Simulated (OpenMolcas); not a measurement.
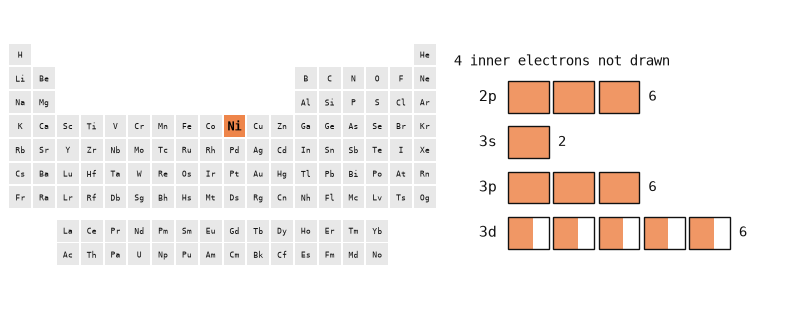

Left, the place of nickel in the periodic table; right, the outer shells of the leading configuration of the lowest level: a box for each of the 2l + 1 orbitals, shaded by the share of the shell that is filled, with the electron count at the right.

Run report: Ni⁴⁺, multiconfigurational calculation (part 1 of 2)

System: Ni⁴⁺, among 6 point charges of −2.2 e at 1.83 Å, octahedron (Oh), whose field is part of the energies.
Method: state-averaged CASSCF, active space 6 electrons in the shell 3d, basis ANO-RCC-VDZP, DKH2 scalar Hamiltonian, spin-orbit coupling by RASSI with atomic mean-field integrals (OpenMolcas).

### Log (extracts)
```
--- SEWARD ---
Basis set label: NI.ANO-RCC...5S4P2D1F.

      Electronic valence basis set:
      ------------------
      Associated Effective Charge  28.000000 au
      Associated Actual Charge     28.000000 au
      Nuclear Model: Point charge

      Shell  nPrim  nBasis  Cartesian Spherical Contaminant
         s      21       5        X
         p      15       4        X
         d      10       2                 X
         f       6       1                 X
                  Relativistic Douglas-Kroll-Hess integrals:
                    - DKH order of Hamiltonian: 2
                    - DKH order of Properties : 0
                  Atomic mean-field integrals
--- RASSCF ---
Wave function specifications:
      -----------------------------

      Number of closed shell electrons          18
      Number of electrons in active shells       6
      Max number of holes in RAS1 space          0
      Max nr of electrons in RAS3 space          0
      Number of inactive orbitals                9
      Number of active orbitals                  5
      Number of secondary orbitals              20
      Spin quantum number                      2.0
      State symmetry                             1
Orbital specifications:
      -----------------------

      Symmetry species                           1   2
                                                ag  au
      Frozen orbitals                            0   0
      Inactive orbitals                          3   6
      Active orbitals                            5   0
      RAS1 orbitals                              0   0
      RAS2 orbitals                              5   0
      RAS3 orbitals                              0   0
      Secondary orbitals                         7  13
      Deleted orbitals                           0   0
      Number of basis functions                 15  19
      Number of CSFs                             5
      Number of root(s) required                 5
      Iter CI   SX   CI       RASSCF       Energy    max ROT     max BLB   max BLB  Level Ln srch  Step   QN
          iter iter root      energy       change     param      element    value   shift minimum  type update
 Nr of preliminary CI iterations:   1
      Total energies have been shifted. Add                -1000.00 au
        1   1    6    0  -529.39167236    0.00E+00  -2.12E-01*   8  15 1  8.89E-01*  0.00   0.00    SX    NO
        2   1    5    0  -530.22471644   -8.33E-01*  3.81E-02    6  12 2  4.08E-01*  0.19   0.00    SX    NO
        3   1    5    0  -530.26418831   -3.95E-02* -2.89E-02    6  12 2 -8.26E-02*  0.02   0.00    SX    NO
        4   1    5    0  -530.26987119   -5.68E-03*  1.50E-02    6  12 2  6.56E-02*  0.11   0.00    SX    NO
        5   1    5    0  -530.27177304   -1.90E-03* -5.32E-03    6  12 2 -3.38E-02*  0.06   0.65    QN   YES
        6   1    4    0  -530.27256389   -7.91E-04* -7.04E-05    6  12 2 -3.09E-04*  0.08   1.01    QN   YES
        7   1    3    0  -530.27256400   -1.08E-07* -2.72E-06    5   8 2 -1.07E-05   0.08   1.01    QN   YES
        8   1    2    0  -530.27256400   -1.40E-10  -2.60E-07    4  10 2  2.05E-06   0.08   1.13    QN   YES
      Convergence after  8 iterations
        9   1    2    0  -530.27256400   -6.82E-13  -2.60E-07    4  10 2  2.68E-08   0.08   1.13    QN   YES
      Natural orbitals and occupation numbers for root  1
      sym 1:   1.000000   1.000000   1.000000   2.000000   1.000000
      Natural orbitals and occupation numbers for root  2
      sym 1:   2.000000   1.000000   1.000000   1.000000   1.000000
      Natural orbitals and occupation numbers for root  3
      sym 1:   1.000000   2.000000   1.000000   1.000000   1.000000
::    RASSCF root number  1 Total energy:  -1530.27967580
::    RASSCF root number  2 Total energy:  -1530.27967580
::    RASSCF root number  3 Total energy:  -1530.27967580
::    RASSCF root number  4 Total energy:  -1530.26189630
::    RASSCF root number  5 Total energy:  -1530.26189630
--- RASSCF ---
Wave function specifications:
      -----------------------------

      Number of closed shell electrons          18
      Number of electrons in active shells       6
      Max number of holes in RAS1 space          0
      Max nr of electrons in RAS3 space          0
      Number of inactive orbitals                9
      Number of active orbitals                  5
      Number of secondary orbitals              20
      Spin quantum number                      1.0
      State symmetry                             1
Orbital specifications:
      -----------------------

      Symmetry species                           1   2
                                                ag  au
      Frozen orbitals                            0   0
      Inactive orbitals                          3   6
      Active orbitals                            5   0
      RAS1 orbitals                              0   0
      RAS2 orbitals                              5   0
      RAS3 orbitals                              0   0
      Secondary orbitals                         7  13
      Deleted orbitals                           0   0
      Number of basis functions                 15  19
      Number of CSFs                            45
      Number of root(s) required                45
      Iter CI   SX   CI       RASSCF       Energy    max ROT     max BLB   max BLB  Level Ln srch  Step   QN
          iter iter root      energy       change     param      element    value   shift minimum  type update
 Nr of preliminary CI iterations:   1
      Total energies have been shifted. Add                -1000.00 au
        1   1    3    0  -530.06929162    0.00E+00  -8.41E-03    6  13 1 -2.40E-02*  0.07   0.00    SX    NO
        2   1    5    0  -530.06995484   -6.63E-04* -3.06E-03    6  12 2 -1.86E-02*  0.05   0.00    SX    NO
        3   1    4    0  -530.07006420   -1.09E-04* -1.98E-03    6  12 2  8.01E-03*  0.06   0.00    SX    NO
        4   1    4    0  -530.07009832   -3.41E-05*  1.10E-03    6  12 2 -4.93E-03*  0.06   0.00    SX    NO
        5   1    4    0  -530.07010925   -1.09E-05* -4.00E-04    6  12 2  2.76E-03*  0.06   0.64    QN   YES
        6   1    3    0  -530.07011456   -5.31E-06*  1.59E-06    6  13 1 -6.47E-06   0.06   1.00    QN   YES
        7   1    2    0  -530.07011456   -6.64E-11  -7.93E-08    6  12 2 -8.26E-07   0.06   1.04    QN   YES
      Convergence after  7 iterations
        8   1    2    0  -530.07011456    9.09E-13  -7.93E-08    6  12 2 -9.70E-08   0.06   1.04    QN   YES
      Natural orbitals and occupation numbers for root  1
      sym 1:   1.747717   1.262731   0.429695   1.647854   0.912002
      Natural orbitals and occupation numbers for root  2
      sym 1:   1.188861   1.744335   1.012931   1.719941   0.333932
      Natural orbitals and occupation numbers for root  3
      sym 1:   1.747620   1.664226   0.934969   1.245307   0.407878
::    RASSCF root number  1 Total energy:  -1530.15321894
::    RASSCF root number  2 Total energy:  -1530.15321894
::    RASSCF root number  3 Total energy:  -1530.15321894
::    RASSCF root number  4 Total energy:  -1530.14732188
::    RASSCF root number  5 Total energy:  -1530.14732188
::    RASSCF root number  6 Total energy:  -1530.14732188
::    RASSCF root number  7 Total energy:  -1530.14040050
::    RASSCF root number  8 Total energy:  -1530.14040050
::    RASSCF root number  9 Total energy:  -1530.14040050
::    RASSCF root number 10 Total energy:  -1530.13552552
::    RASSCF root number 11 Total energy:  -1530.13552552
::    RASSCF root number 12 Total energy:  -1530.12715507
::    RASSCF root number 13 Total energy:  -1530.12715507
::    RASSCF root number 14 Total energy:  -1530.12715507
::    RASSCF root number 15 Total energy:  -1530.12132917
::    RASSCF root number 16 Total energy:  -1530.12132917
::    RASSCF root number 17 Total energy:  -1530.12132917
::    RASSCF root number 18 Total energy:  -1530.11549414
::    RASSCF root number 19 Total energy:  -1530.11534935
::    RASSCF root number 20 Total energy:  -1530.11534935
::    RASSCF root number 21 Total energy:  -1530.11534935
::    RASSCF root number 22 Total energy:  -1530.11144404
::    RASSCF root number 23 Total energy:  -1530.11144404
::    RASSCF root number 24 Total energy:  -1530.11144404
::    RASSCF root number 25 Total energy:  -1530.10410687
::    RASSCF root number 26 Total energy:  -1530.10410687
::    RASSCF root number 27 Total energy:  -1530.09670705
::    RASSCF root number 28 Total energy:  -1530.09547759
::    RASSCF root number 29 Total energy:  -1530.09547759
::    RASSCF root number 30 Total energy:  -1530.09547759
--- RASSCF ---
Wave function specifications:
      -----------------------------

      Number of closed shell electrons          18
      Number of electrons in active shells       6
      Max number of holes in RAS1 space          0
      Max nr of electrons in RAS3 space          0
      Number of inactive orbitals                9
      Number of active orbitals                  5
      Number of secondary orbitals              20
      Spin quantum number                      0.0
      State symmetry                             1
Orbital specifications:
      -----------------------

      Symmetry species                           1   2
                                                ag  au
      Frozen orbitals                            0   0
      Inactive orbitals                          3   6
      Active orbitals                            5   0
      RAS1 orbitals                              0   0
      RAS2 orbitals                              5   0
      RAS3 orbitals                              0   0
      Secondary orbitals                         7  13
      Deleted orbitals                           0   0
      Number of basis functions                 15  19
      Number of CSFs                            50
      Number of root(s) required                50
      Iter CI   SX   CI       RASSCF       Energy    max ROT     max BLB   max BLB  Level Ln srch  Step   QN
          iter iter root      energy       change     param      element    value   shift minimum  type update
 Nr of preliminary CI iterations:   1
      Total energies have been shifted. Add                -1000.00 au
        1   1    3    0  -529.96930145    0.00E+00  -3.91E-03    8  15 1 -1.11E-02*  0.06   0.00    SX    NO
        2   1    4    0  -529.96946571   -1.64E-04*  1.45E-03    5  10 2 -9.03E-03*  0.04   0.00    SX    NO
        3   1    4    0  -529.96949388   -2.82E-05*  9.44E-04    5  10 2  3.99E-03*  0.05   0.00    SX    NO
        4   1    4    0  -529.96950285   -8.97E-06*  5.30E-04    5  10 2 -2.47E-03*  0.05   0.00    SX    NO
        5   1    4    0  -529.96950581   -2.96E-06*  1.95E-04    5  10 2  1.40E-03*  0.05   0.63    QN   YES
        6   1    2    0  -529.96950730   -1.49E-06*  5.00E-07    8  15 1 -1.89E-06   0.05   1.00    QN   YES
        7   1    2    0  -529.96950730   -8.19E-12  -3.66E-08    5  10 2 -3.14E-07   0.05   1.06    QN   YES
      Convergence after  7 iterations
        8   1    2    0  -529.96950730   -6.82E-13  -3.66E-08    5  10 2 -2.27E-08   0.05   1.06    QN   YES
      Natural orbitals and occupation numbers for root  1
      sym 1:   1.875106   1.875106   0.187341   1.875106   0.187341
      Natural orbitals and occupation numbers for root  2
      sym 1:   1.666653   1.915946   0.772940   1.246864   0.397598
      Natural orbitals and occupation numbers for root  3
      sym 1:   1.861610   1.053159   0.218976   1.914635   0.951620
::    RASSCF root number  1 Total energy:  -1530.09965969
::    RASSCF root number  2 Total energy:  -1530.09050801
::    RASSCF root number  3 Total energy:  -1530.09050801
::    RASSCF root number  4 Total energy:  -1530.09050801
::    RASSCF root number  5 Total energy:  -1530.08160892
::    RASSCF root number  6 Total energy:  -1530.08160892
::    RASSCF root number  7 Total energy:  -1530.08160892
::    RASSCF root number  8 Total energy:  -1530.07238203
::    RASSCF root number  9 Total energy:  -1530.07238203
::    RASSCF root number 10 Total energy:  -1530.06879143
::    RASSCF root number 11 Total energy:  -1530.06861174
::    RASSCF root number 12 Total energy:  -1530.06755061
::    RASSCF root number 13 Total energy:  -1530.06755061
::    RASSCF root number 14 Total energy:  -1530.06755061
::    RASSCF root number 15 Total energy:  -1530.06428258
::    RASSCF root number 16 Total energy:  -1530.06428258
::    RASSCF root number 17 Total energy:  -1530.06428258
::    RASSCF root number 18 Total energy:  -1530.05814709
::    RASSCF root number 19 Total energy:  -1530.05814709
::    RASSCF root number 20 Total energy:  -1530.05047885
::    RASSCF root number 21 Total energy:  -1530.05047885
::    RASSCF root number 22 Total energy:  -1530.05047885
::    RASSCF root number 23 Total energy:  -1530.02503464
::    RASSCF root number 24 Total energy:  -1530.01857831
::    RASSCF root number 25 Total energy:  -1530.01857831
::    RASSCF root number 26 Total energy:  -1530.01857831
::    RASSCF root number 27 Total energy:  -1530.00246297
::    RASSCF root number 28 Total energy:  -1530.00246297
::    RASSCF root number 29 Total energy:  -1529.97394143
::    RASSCF root number 30 Total energy:  -1529.97068600
```

(Continued in part 2.) Outcome of the run: converged.

Cost: the OpenMolcas run behind this took 22 s on one thread of Arm Neoverse V1. Launch command: `OMP_NUM_THREADS=1 MOLCAS_MEM=1689 MOLCAS_PROJECT=a pymolcas a.inp > a.log`. The host was shared with other jobs, which can slow a run.
